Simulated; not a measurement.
# Charge state +1 of Fe_Mg in MgO (Fm-3m)

Wanted: the geometry of Fe_Mg at charge +1 in MgO (Fm-3m), and the states that it brings. We take a cell of 54 host atoms with 1 Mg taken out and 1 Fe put in.

Program: an electronic-structure code. Level of theory: plane-wave PAW DFT, r2SCAN; relaxation and single points of a defect supercell at fixed charge in a uniform background. Results are calculated unless marked as measured.

In doubt: on Fe and Co compounds r2SCAN can change the orbital order between nearby geometries, unless the shell is half filled, which bears on forces and vibrations.

### 1. Set-up

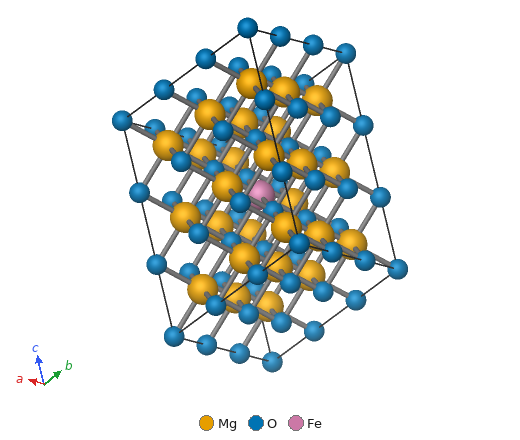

The cell as given, slightly off an axis (magnesium orange, oxygen blue, iron pink). Bonds to atoms that aren't drawn are left out. Some periodic images of atoms are drawn too.

The cell holds 54 atoms: 26 Mg, 27 O and 1 Fe. Its edges and angles: a = 8.925 Å, b = 8.925 Å, c = 8.925 Å, α = 60.0°, β = 60.0°, γ = 60.0°. It derives from MgO (space group Fm-3m). Nearest the centre at fractional (0.667, 0.667, 0.333): Fe51 at 0.00 Å, O28 at 2.10 Å, O44 at 2.10 Å, O32 at 2.10 Å, O34 at 2.10 Å, O46 at 2.10 Å, O50 at 2.10 Å, Mg9 at 2.98 Å. The cell carries charge +1.

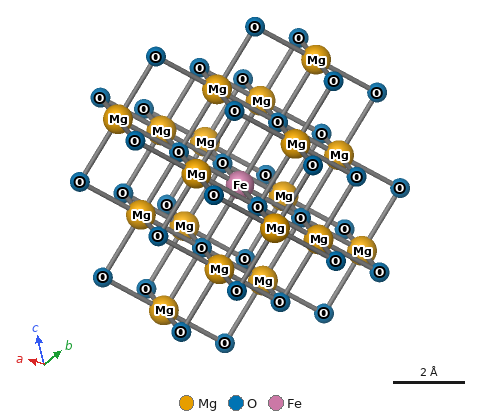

The atoms within 5 Å of the centre.

Screening for the image-charge correction: ε∞ = 3.24, ε0 = 10.37, from a response run on this crystal (DFPT, PBEsol) at that run's own cell.

The cell's shortest repeat is 8.9 Å.

The total moment is held at 1 μB.

### 2. Relaxation, r2SCAN

Each atom starts 0.05 Å or so off its site in a random direction: a symmetric start keeps its symmetry, and would miss off-centre moves and Jahn–Teller distortions. Forces are taken at one point at (¼, ¼, ¼). The cell holds 1 electron fewer than the neutral one, with a uniform background that keeps it neutral on the whole. The electron count is odd, so at least one spin is unpaired; this run locks the moment at 1 μB.

qp1_M1.relax/input.yaml reads:

```yaml
crystal:
  lattice:
    - [0.0, 6.31124291, 6.31124291]
    - [6.31124291, 0.0, 6.31124291]
    - [6.31124291, 6.31124291, 0.0]
  atoms:
    - { symbol: Mg, position: [0.0, 0.0, 0.0] }
    - { symbol: O, position: [0.16666667, 0.16666667, 0.16666667] }
    - { symbol: Mg, position: [0.0, 0.0, 0.33333333] }
    - { symbol: O, position: [0.16666667, 0.16666667, 0.5] }
    - { symbol: Mg, position: [0.0, 0.0, 0.66666667] }
    - { symbol: O, position: [0.16666667, 0.16666667, 0.83333333] }
    - { symbol: Mg, position: [0.0, 0.33333333, 0.0] }
    - { symbol: O, position: [0.16666667, 0.5, 0.16666667] }
    - { symbol: Mg, position: [0.0, 0.33333333, 0.33333333] }
    - { symbol: O, position: [0.16666667, 0.5, 0.5] }
    - { symbol: Mg, position: [0.0, 0.33333333, 0.66666667] }
    - { symbol: O, position: [0.16666667, 0.5, 0.83333333] }
    - { symbol: Mg, position: [0.0, 0.66666667, 0.0] }
    - { symbol: O, position: [0.16666667, 0.83333333, 0.16666667] }
    - { symbol: Mg, position: [0.0, 0.66666667, 0.33333333] }
    - { symbol: O, position: [0.16666667, 0.83333333, 0.5] }
    - { symbol: Mg, position: [0.0, 0.66666667, 0.66666667] }
    - { symbol: O, position: [0.16666667, 0.83333333, 0.83333333] }
    - { symbol: Mg, position: [0.33333333, 0.0, 0.0] }
    - { symbol: O, position: [0.5, 0.16666667, 0.16666667] }
    - { symbol: Mg, position: [0.33333333, 0.0, 0.33333333] }
    - { symbol: O, position: [0.5, 0.16666667, 0.5] }
    - { symbol: Mg, position: [0.33333333, 0.0, 0.66666667] }
    - { symbol: O, position: [0.5, 0.16666667, 0.83333333] }
    - { symbol: Mg, position: [0.33333333, 0.33333333, 0.0] }
    - { symbol: O, position: [0.5, 0.5, 0.16666667] }
    - { symbol: Mg, position: [0.33333333, 0.33333333, 0.33333333] }
    - { symbol: O, position: [0.5, 0.5, 0.5] }
    - { symbol: Mg, position: [0.33333333, 0.33333333, 0.66666667] }
    - { symbol: O, position: [0.5, 0.5, 0.83333333] }
    - { symbol: Mg, position: [0.33333333, 0.66666667, 0.0] }
    - { symbol: O, position: [0.5, 0.83333333, 0.16666667] }
    - { symbol: Mg, position: [0.33333333, 0.66666667, 0.33333333] }
    - { symbol: O, position: [0.5, 0.83333333, 0.5] }
    - { symbol: Mg, position: [0.33333333, 0.66666667, 0.66666667] }
    - { symbol: O, position: [0.5, 0.83333333, 0.83333333] }
    - { symbol: Mg, position: [0.66666667, 0.0, 0.0] }
    - { symbol: O, position: [0.83333333, 0.16666667, 0.16666667] }
    - { symbol: Mg, position: [0.66666667, 0.0, 0.33333333] }
    - { symbol: O, position: [0.83333333, 0.16666667, 0.5] }
    - { symbol: Mg, position: [0.66666667, 0.0, 0.66666667] }
    - { symbol: O, position: [0.83333333, 0.16666667, 0.83333333] }
    - { symbol: Mg, position: [0.66666667, 0.33333333, 0.0] }
    - { symbol: O, position: [0.83333333, 0.5, 0.16666667] }
    - { symbol: Mg, position: [0.66666667, 0.33333333, 0.33333333] }
    - { symbol: O, position: [0.83333333, 0.5, 0.5] }
    - { symbol: Mg, position: [0.66666667, 0.33333333, 0.66666667] }
    - { symbol: O, position: [0.83333333, 0.5, 0.83333333] }
    - { symbol: Mg, position: [0.66666667, 0.66666667, 0.0] }
    - { symbol: O, position: [0.83333333, 0.83333333, 0.16666667] }
    - { symbol: Fe, position: [0.66666667, 0.66666667, 0.33333333], spin: 1.0 }
    - { symbol: O, position: [0.83333333, 0.83333333, 0.5] }
    - { symbol: Mg, position: [0.66666667, 0.66666667, 0.66666667] }
    - { symbol: O, position: [0.83333333, 0.83333333, 0.83333333] }
  host:
    repeats: [3, 3, 3]
    atoms:
      - { symbol: Mg, position: [0.0, 0.0, 0.0] }
      - { symbol: O, position: [0.5, 0.5, 0.5] }
total_charge: 1
basis:
  ecutwfc: 500
  xc_grid: 2
hamiltonian:
  xc: r2scan
  pseudopotentials: { kind: paw, paw: { folder: soft_1 } }
kpoints:
  mp_grid: { grid: [1, 1, 1], shift: [0.25, 0.25, 0.25] }
magnetization:
  spin_polarized: true
  initial_magnetization: 1
  spin_locking: { lock_magnetization: hard }
scf:
  occupations: { method: fixed }
  max_iter: 100
output:
  forces: true
  charged_corrections:
    epsilon: 3.24
    static_epsilon: 10.37
    defect_position: [0.666667, 0.666667, 0.333333]
relax:
  f_tol: 0.02
  max_steps: 80
  random_displacement: { amplitude: 0.05, seed: 3623 }
checkpoint:
  write: "../qp1_M1.relax.run"
  compress: false
  write_wavefunctions: true
  write_every: 100000
```

Started as:

```
dft run input.yaml --threads 8 --pin off --max-ram 15073MiB --backend cpu --events-out ev --progress --plain --runs-dir out
```

Numbers of over 12 decimals in the logs are rounded to 6 here.

Log:

```text
[... repeated set-up lines and file paths are left out, and long positions are rounded to six places ...]
Warning: This run holds its total moment fixed (magnetization.spin_locking.lock_magnetization: hard) and mixes its density by anderson or broyden (scf.mixing.algorithm, typed or taken by auto). [...]
Engine: dft, aarch64-unknown-linux-gnu
Pseudopotentials: kind: paw
Pseudopotential: Mg, paw, valence charge 10, recommended cutoff 500 eV (meta_gga), soft_1/Mg.paw
Pseudopotential: O, paw, valence charge 6, recommended cutoff 500 eV (meta_gga), soft_1/O.paw
Pseudopotential: Fe, paw, valence charge 16, recommended cutoff 500 eV (meta_gga), soft_1/Fe.paw
Functional definition: r2SCAN
  parameter k0 = 0.174
  parameter k1 = 0.065
  parameter a1 = 4.9479
  exchange = r2scan_x(k0 = k0, k1 = k1, a1 = a1)
  correlation = r2scan_c
Crystal: 54 atoms, lattice volume = 502.776 Å³
Basis set: ecut = 500 eV, 12675 PW (Γ), exchange–correlation on 144×144×144 points (8 copies of the dense FFT grid, shifted against one another)
Bands: 273, of which v1, the nominal top of the filled ones, is band 219 counted from 1 (218 counted from 0)
Symmetry: 1 space group operations
k-points: 1
Non-local potential: Mg, projectors of the file, l = 0: 3, l = 1: 2, l = 2: 1
Non-local potential: O, projectors of the file, l = 0: 2, l = 1: 2, l = 2: 1
Non-local potential: Fe, projectors of the file, l = 0: 3, l = 1: 2, l = 2: 3, l = 3: 1
PAW form: soft (Blöchl's): semilocal exchange-correlation on the pseudo side does not see the compensation charge
PAW frozen core: Mg, regenerated for the run's functional (the file was generated under x = pbe(κ = 0.804, μ = 0.219515), c = pbe(β = 0.066725))
PAW frozen core: O, regenerated for the run's functional (the file was generated under x = pbe(κ = 0.804, μ = 0.219515), c = pbe(β = 0.066725))
PAW frozen core: Fe, regenerated for the run's functional (the file was generated under x = pbe(κ = 0.804, μ = 0.219515), c = pbe(β = 0.066725))
PAW one-centre angular grid: Mg, 302 points (default); XC on 224 Gauss nodes
PAW one-centre angular grid: O, 302 points (default); XC on 160 Gauss nodes
PAW one-centre angular grid: Fe, 590 points (default); XC on 160 Gauss nodes
Initial density: superposition of atomic densities (chi_scale 0.1, normalization cell, long waves kept (reshape's long-wave potential 0.07 eV rms))
Starting moments: Σ|m| = 1 μB on 1 of 54 sites
Initial wavefunctions: pseudopotential atomic-orbital guess
Functional: x = r2scan, c = r2scan; τ floored in thin density (d = 2e-4 eV/Å³)
SCF iter   1: F=—  HF=-70009.087269 eV  |F-HF|=—  |Δ(HF+E_count)|=         —  Δρ=7.11e-2 (↑5.72e-2 ↓7.11e-2)  dr2=6.75e1  dr2_τ=4.80e-1  dr2_m=5.11e-1  M=1.000 μB ∫|m|=1.286 μB  β_m=1.20  ethr=3.10e-3  ⟨swp⟩=5.0  Hψ=1533  notcnv=0  defer=104
preconditioner: auto → Resta (q_TF=auto, 2.665 Å⁻¹)  ε∞=3.2  [insulator: Δε(μ)=0.035 eV  Ē_g=16.492 eV  n_scr=168 (ndim 8)  ℏωp=24.6 eV  f_vac=0.000  ε∞_Penn≈3.2]
spin=Collinear: Resta preconditioning applied to the charge; magnetization (m = ρ↑ − ρ↓) channel mixes plain (no charge-response kernel on spin).
SCF iter   2: F=—  HF=-70015.796284 eV  |F-HF|=—  |Δ(HF+E_count)|=    6.71e0  Δρ=5.46e-2 (↑3.98e-2 ↓5.46e-2)  dr2=3.46e1  dr2_τ=2.96e-1  dr2_m=8.82e-1  M=1.000 μB ∫|m|=1.266 μB  β_m=1.20  ethr=3.10e-3  ⟨swp⟩=4.0  Hψ=1045  notcnv=0  defer=102  κ⁻¹=1.0e0(r=1)
SCF iter   3: F=—  HF=-70013.956047 eV  |F-HF|=—  |Δ(HF+E_count)|=    1.84e0  Δρ=3.14e-2 (↑2.73e-2 ↓3.14e-2)  dr2=1.19e1  dr2_τ=9.15e-2  dr2_m=1.25e-1  M=1.000 μB ∫|m|=1.263 μB  β_m=1.20  ethr=3.10e-3  ⟨swp⟩=3.0  Hψ=1035  notcnv=0  defer=104  κ⁻¹=5.6e-3(r=2)
SCF iter   4: F=—  HF=-70018.610245 eV  |F-HF|=—  |Δ(HF+E_count)|=    4.65e0  Δρ=4.99e-2 (↑2.63e-2 ↓4.99e-2)  dr2=2.97e1  dr2_τ=1.99e-1  dr2_m=1.01e0  M=1.000 μB ∫|m|=1.388 μB  β_m=1.20  ethr=2.72e-3  ⟨swp⟩=3.0  Hψ=1115  notcnv=0  defer=104  κ⁻¹=1.3e-3(r=3)
SCF iter   5: F=—  HF=-70017.769352 eV  |F-HF|=—  |Δ(HF+E_count)|=   8.41e-1  Δρ=1.15e-2 (↑7.45e-3 ↓1.15e-2)  dr2=1.78e0  dr2_τ=9.18e-3  dr2_m=4.58e-2  M=1.000 μB ∫|m|=1.296 μB  β_m=1.20  ethr=2.72e-3  ⟨swp⟩=3.0  Hψ=1030  notcnv=0  defer=105  κ⁻¹=9.9e-4(r=4)
SCF iter   6: F=—  HF=-70017.815681 eV  |F-HF|=—  |Δ(HF+E_count)|=   4.63e-2  Δρ=7.28e-3 (↑4.19e-3 ↓7.28e-3)  dr2=6.67e-1  dr2_τ=3.73e-3  dr2_m=1.96e-2  M=1.000 μB ∫|m|=1.315 μB  β_m=1.20  ethr=4.07e-4  ⟨swp⟩=2.0  Hψ=593  notcnv=0  defer=104  κ⁻¹=1.3e-4(r=5)
SCF iter   7: F=—  HF=-70017.839576 eV  |F-HF|=—  |Δ(HF+E_count)|=   2.39e-2  Δρ=3.74e-3 (↑2.16e-3 ↓3.74e-3)  dr2=1.91e-1  dr2_τ=1.18e-3  dr2_m=5.48e-3  M=1.000 μB ∫|m|=1.358 μB  β_m=1.20  ethr=1.53e-4  ⟨swp⟩=2.0  Hψ=495  notcnv=0  defer=105  κ⁻¹=2.6e-5(r=6)
SCF iter   8: F=—  HF=-70017.860349 eV  |F-HF|=—  |Δ(HF+E_count)|=   2.08e-2  Δρ=2.18e-3 (↑1.07e-3 ↓2.18e-3)  dr2=5.16e-2  dr2_τ=3.91e-4  dr2_m=2.59e-3  M=1.000 μB ∫|m|=1.396 μB  β_m=1.20  ethr=4.37e-5  ⟨swp⟩=2.0  Hψ=969  notcnv=0  defer=105  κ⁻¹=8.0e-6(r=7)
SCF iter   9: F=—  HF=-70017.877449 eV  |F-HF|=—  |Δ(HF+E_count)|=   1.71e-2  Δρ=1.03e-3 (↑6.12e-4 ↓1.03e-3)  dr2=9.89e-3  dr2_τ=8.25e-5  dr2_m=5.01e-4  M=1.000 μB ∫|m|=1.433 μB  β_m=1.20  ethr=1.18e-5  ⟨swp⟩=2.0  Hψ=886  notcnv=0  defer=105  κ⁻¹=1.5e-6(r=8)
SCF iter  10: F=—  HF=-70017.890781 eV  |F-HF|=—  |Δ(HF+E_count)|=   1.33e-2  Δρ=5.08e-4 (↑3.56e-4 ↓5.08e-4)  dr2=1.72e-3  dr2_τ=2.09e-5  dr2_m=9.92e-5  M=1.000 μB ∫|m|=1.470 μB  β_m=1.20  ethr=2.26e-6  ⟨swp⟩=2.0  Hψ=886  notcnv=0  defer=105  κ⁻¹=1.3e-6(r=8)
SCF iter  11: F=—  HF=-70017.896263 eV  |F-HF|=—  |Δ(HF+E_count)|=   5.48e-3  Δρ=2.45e-4 (↑2.16e-4 ↓2.45e-4)  dr2=5.80e-4  dr2_τ=6.80e-6  dr2_m=2.46e-5  M=1.000 μB ∫|m|=1.496 μB  β_m=1.20  ethr=3.93e-7  ⟨swp⟩=2.0  Hψ=957  notcnv=0  defer=105  κ⁻¹=3.3e-7(r=8)
SCF iter  12: F=—  HF=-70017.897464 eV  |F-HF|=—  |Δ(HF+E_count)|=   1.20e-3  Δρ=1.82e-4 (↑1.39e-4 ↓1.82e-4)  dr2=2.85e-4  dr2_τ=3.36e-6  dr2_m=1.61e-5  M=1.000 μB ∫|m|=1.501 μB  β_m=1.20  ethr=1.33e-7  ⟨swp⟩=2.0  Hψ=886  notcnv=0  defer=105  κ⁻¹=3.7e-7(r=8)
SCF iter  13: F=—  HF=-70017.898203 eV  |F-HF|=—  |Δ(HF+E_count)|=   7.39e-4  Δρ=1.30e-4 (↑9.76e-5 ↓1.30e-4)  dr2=7.41e-5  dr2_τ=1.28e-6  dr2_m=7.99e-6  M=1.000 μB ∫|m|=1.505 μB  β_m=1.20  ethr=6.53e-8  ⟨swp⟩=2.0  Hψ=886  notcnv=0  defer=105  κ⁻¹=1.2e-5(r=8)
SCF iter  14: F=—  HF=-70017.898596 eV  |F-HF|=—  |Δ(HF+E_count)|=   3.93e-4  Δρ=1.24e-4 (↑8.18e-5 ↓1.24e-4)  dr2=3.59e-5  dr2_τ=9.30e-7  dr2_m=6.93e-6  M=1.000 μB ∫|m|=1.508 μB  β_m=1.20  ethr=1.69e-8  ⟨swp⟩=2.0  Hψ=954  notcnv=0  defer=105  κ⁻¹=9.9e-6(r=8)
[...]
relax step   4: F+E_penalty+E_count = -70019.29369105 eV  Δ(F+E_penalty+E_count) = -4.148e-3 eV  max|allowed force component| = 2.431e-2 eV/Å  Δτ_max = 0.0045 Å  (54 SCF iters, accepted)
SCF iter   1: F=—  HF=-70019.293271 eV  |F-HF|=—  |Δ(HF+E_count)|=         —  Δρ=8.21e-5 (↑8.20e-5 ↓8.21e-5)  dr2=6.18e-5  dr2_τ=1.44e-4  dr2_m=2.55e-6  M=1.000 μB ∫|m|=1.424 μB  β_m=1.20  ethr=1.86e-7  ⟨swp⟩=4.0  Hψ=973  notcnv=0  defer=105
SCF iter   2: F=—  HF=-70019.293870 eV  |F-HF|=—  |Δ(HF+E_count)|=   5.99e-4  Δρ=5.81e-5 (↑5.80e-5 ↓5.81e-5)  dr2=3.37e-5  dr2_τ=8.13e-7  dr2_m=4.28e-8  M=1.000 μB ∫|m|=1.424 μB  β_m=1.20  ethr=1.41e-8  ⟨swp⟩=2.0  Hψ=1021  notcnv=0  defer=101  κ⁻¹=1.0e0(r=1)
SCF iter   3: F=—  HF=-70019.293876 eV  |F-HF|=—  |Δ(HF+E_count)|=   5.89e-6  Δρ=3.25e-5 (↑3.23e-5 ↓3.25e-5)  dr2=1.08e-5  dr2_τ=2.68e-7  dr2_m=2.51e-8  M=1.000 μB ∫|m|=1.424 μB  β_m=1.20  ethr=7.72e-9  ⟨swp⟩=1.0  Hψ=445  notcnv=0  defer=101  κ⁻¹=4.5e-2(r=2)
SCF iter   4: F=—  HF=-70019.293881 eV  |F-HF|=—  |Δ(HF+E_count)|=   5.25e-6  Δρ=7.46e-6 (↑7.36e-6 ↓7.46e-6)  dr2=6.05e-7  dr2_τ=1.03e-8  dr2_m=6.49e-9  M=1.000 μB ∫|m|=1.424 μB  β_m=1.20  ethr=2.48e-9  ⟨swp⟩=2.0  Hψ=882  notcnv=0  defer=101  κ⁻¹=2.4e-3(r=3)
SCF iter   5: F=—  HF=-70019.293881 eV  |F-HF|=—  |Δ(HF+E_count)|=   3.24e-7  Δρ=4.60e-6 (↑4.41e-6 ↓4.60e-6)  dr2=1.90e-7  dr2_τ=3.83e-9  dr2_m=2.16e-9  M=1.000 μB ∫|m|=1.424 μB  β_m=1.20  ethr=1.38e-10  ⟨swp⟩=2.0  Hψ=882  notcnv=0  defer=101  κ⁻¹=9.7e-4(r=4)
SCF iter   6: F=-70019.293882 eV  HF=-70019.293881 eV  |F-HF|=6.44e-8  |Δ(HF+E_count)|=   1.58e-7  Δρ=2.63e-6 (↑2.45e-6 ↓2.63e-6)  dr2=5.26e-8  dr2_τ=1.17e-9  dr2_m=1.06e-9  M=1.000 μB ∫|m|=1.424 μB  ethr=2.29e-11  ⟨swp⟩=3.0  Hψ=1428  notcnv=0
SCF 5 converged in 6 iterations: F = -70019.293882 eV  dr2 = 5.26e-8
relax step   5: F+E_penalty+E_count = -70019.29388151 eV  Δ(F+E_penalty+E_count) = -1.905e-4 eV  max|allowed force component| = 9.656e-3 eV/Å  Δτ_max = 0.0013 Å  (6 SCF iters, accepted)
NSCF: frozen V_eff on 1 k-points
the band table was solved once a step of the walk had ended and its energy, with any forces and stress, was formed, with the checks that follow a solve (2268 applications of the Hamiltonian). They found nothing against the state; [...]
iter 1 solved again at ethr=1.20e-11 eV; its pass at ethr=3.10e-3 eV (dr2=5.26e-8 eV) is discarded
SCF iter   1: F=—  HF=-70019.293881 eV  |F-HF|=—  |Δ(HF+E_count)|=         —  Δρ=2.63e-6 (↑2.45e-6 ↓2.63e-6)  dr2=5.26e-8  dr2_τ=1.17e-9  dr2_m=1.06e-9  M=1.000 μB ∫|m|=1.424 μB  β_m=1.20  ethr=1.20e-11  ⟨swp⟩=1.0  Hψ=1516  notcnv=0
SCF iter   2: F=-70019.293882 eV  HF=-70019.293881 eV  |F-HF|=5.38e-8  |Δ(HF+E_count)|=   2.97e-8  Δρ=2.04e-6 (↑1.87e-6 ↓2.04e-6)  dr2=3.05e-8  dr2_τ=6.63e-10  dr2_m=7.55e-10  M=1.000 μB ∫|m|=1.424 μB  ethr=1.20e-11  ⟨swp⟩=3.0  Hψ=1426  notcnv=0
SCF 6 converged in 2 iterations: F = -70019.293882 eV  dr2 = 3.05e-8
NSCF: frozen V_eff on 1 k-points
the band table was solved once a step of the walk had ended and its energy, with any forces and stress, was formed, with the checks that follow a solve (1589 applications of the Hamiltonian). They found nothing against the state; [...]
SCF converged after 2 iterations
Stability not checked: this state was not tested for a lower state beside it, because the mixer in use, unlike msr1, does not test its closes by its own steps (another_mixer; see scf.mixing.algorithm and scf.lower_state_search)
Magnetization: 1.0000 μB (219.0000 up, 218.0000 down)
Absolute magnetization: 1.6007 μB (∫|ρ↑−ρ↓|, with the PAW one-centre terms)
Spin contamination: 0.3775 ħ² per cell (⟨S²⟩ above its minimum at these occupations)
Per-site moments (μB) at R_I (Å): [(-0.000278153, 0.859360), (-0.000854461, 0.866301), (9.972544693003457e-7, 0.868262), [... 51 left out ...]
Free energy (F): -70019.293882 eV
Harris-Foulkes:  -70019.293881 eV  (|F-HF|=5.38e-8)
Internal energy: -70019.293882 eV  (E = F + TS)
E sigma→0 (E₀):  -70019.293882 eV
Fermi energy:    9.136866 (↑ 8.565835, ↓ 9.136866) eV
--- Per-component energies (eV) ---
  E_band       = -8442.983095
  E_kinetic    = 6837.775853
  E_local      = -47054.578459  (includes V_loc(G=0)·N_el)
  E_nonlocal   = 6755.012820
  E_hartree    = 15886.306665
  E_xc         = -2731.842275
  E_vxc        = -3938.813428  (∫ρ·V_xc dr)
  E_paw        = -13755.287074  (= ΣΔE_a)
  E_vpaw       = -3067.396380  (= ΣTr[D̂ρ^β])
  E_aug_tail   = 0.006172  (compensation charges beyond the density's cutoff)
  E_vtau       = 252.396339  (kinetic-family band-sum trace: ∫τ·v_τ [+ j·A + Jᵃ·Aᵃ] dr)
  E_ewald      = -35954.854288
  E_core_change = -1.833294  (= ΣΔE_core)
  E_smearing   = -0.000000  (= −TS)
  E_closure    = 0.000000  (closes the sum)
  E_deformation_potential = 18.499719  (in the stress; not in F)
  Σ components = -70019.293882   (vs F -70019.293882, Δ=0.00e0)
--- Forces (eV/Å), atoms counted from 1 ---
  atom   1  Mg    -0.00318084    -0.00013963    -0.00360695
  atom   2  O      0.00014001    -0.00059725     0.00142556
  [... 25 atoms left out ...]
  atom  28  O      0.00039744    -0.00002825    -0.00765842
  [... 3 atoms left out ...]
  atom  32  O     -0.00058898     0.00182475    -0.00066900
  [... 1 atom left out ...]
  atom  34  O      0.00910387    -0.00085657     0.00056204
  atom  35  Mg    -0.00094293    -0.00199108     0.00143480
  [... 8 atoms left out ...]
  atom  44  O     -0.00767832     0.00029801    -0.00014499
  [... 1 atom left out ...]
  atom  46  O     -0.00091610     0.00179099     0.00131116
  atom  47  Mg    -0.00297645     0.00045929     0.00190988
  [... 2 atoms left out ...]
  atom  50  O      0.00026248     0.00015483     0.00864079
  atom  51  Fe    -0.00245724    -0.00325737    -0.00217358
  [... 1 atom left out ...]
  atom  53  Mg     0.00104742     0.00079360     0.00439236
  [... 1 atom left out ...]
  max |Σ_I F_I| component: 3.02e-2 eV/Å
--- Charged-cell corrections in eV (Makov–Payne, q = +1.000 e, ε = 10.370) ---
  F (periodic)     = -70019.293882  (uncorrected; the corrections below are reported, never added to it)
  E_corr1          = +0.252188  (monopole, q²α_M/2εL)
  F Makov-Payne    = -70019.041694  (F + E_corr1; no measured alignment; for a localised charge, not one spread in a band: unchecked)
  no potential alignment in this run, which stands beside a crystal: run the host's input off dft write-host-input, and read the two finished runs by dft place-levels (neither reads a slab, a wire or a sheet, whose cell leaves a vacuum)
--- Band table (eV) ---
  k-point 0 ↑: bands = ["-81.6588", "-67.1615", "-67.1585", "-67.1585", [... 265 left out ...] "21.2378", "21.4598", "21.5777", "21.5918"]
  k-point 0 ↓: bands = ["-80.1300", "-67.1616", "-67.1587", "-67.1586", [... 265 left out ...] "21.2423", "21.4642", "21.5876", "21.5923"]
--- Relaxed structure (5 steps of the walk, 5 accepted, 0 SCFs on fresh bases) ---
  F+E_penalty+E_count = -70019.29388151 eV   max|allowed force component| = 9.656e-3 eV/Å
  atoms:
    - { symbol: Mg, position: [0.001911, 0.001922, -0.002544] }
    - { symbol: O, position: [0.167052, 0.166921, 0.165003] }
    [... 25 atoms left out ...]
    - { symbol: O, position: [0.507965, 0.507285, 0.491971] }
    [... 3 atoms left out ...]
    - { symbol: O, position: [0.507855, 0.826689, 0.172574] }
    [... 1 atom left out ...]
    - { symbol: O, position: [0.507572, 0.826296, 0.491716] }
    - { symbol: Mg, position: [0.332893, 0.666701, 0.666864] }
    [... 8 atoms left out ...]
    - { symbol: O, position: [0.826533, 0.507528, 0.172936] }
    [... 1 atom left out ...]
    - { symbol: O, position: [0.826219, 0.507178, 0.492058] }
    - { symbol: Mg, position: [0.667033, 0.332649, 0.666609] }
    [... 2 atoms left out ...]
    - { symbol: O, position: [0.826133, 0.826548, 0.172691] }
    - { symbol: Fe, position: [0.667059, 0.666926, 0.332343] }
    [... 1 atom left out ...]
    - { symbol: Mg, position: [0.666987, 0.666845, 0.666646] }
    [... 1 atom left out ...]
```

Wall time 5.3 min (8 threads of Arm Neoverse N1, shared host); peak memory 2.6 GiB; 41 min of CPU time.

(Continued in part 2 of 2.)

[Logs are printed without paths, hosts, clocks, repeated set-up lines and the standing remarks that a program may print on its own settings, such as how far it seeks lower states.]

[Hosts, paths, dates, database ids (printed as entryN), source tags and the programs' standing remarks are cut or masked in the printed files.]

[A defect's name tells the site on which it was built; relaxed atoms can leave that site.]

[For some hosts the program warned that the k-mesh of the response run may be too coarse for force constants and the static dielectric constant; such warnings are not shown here.]
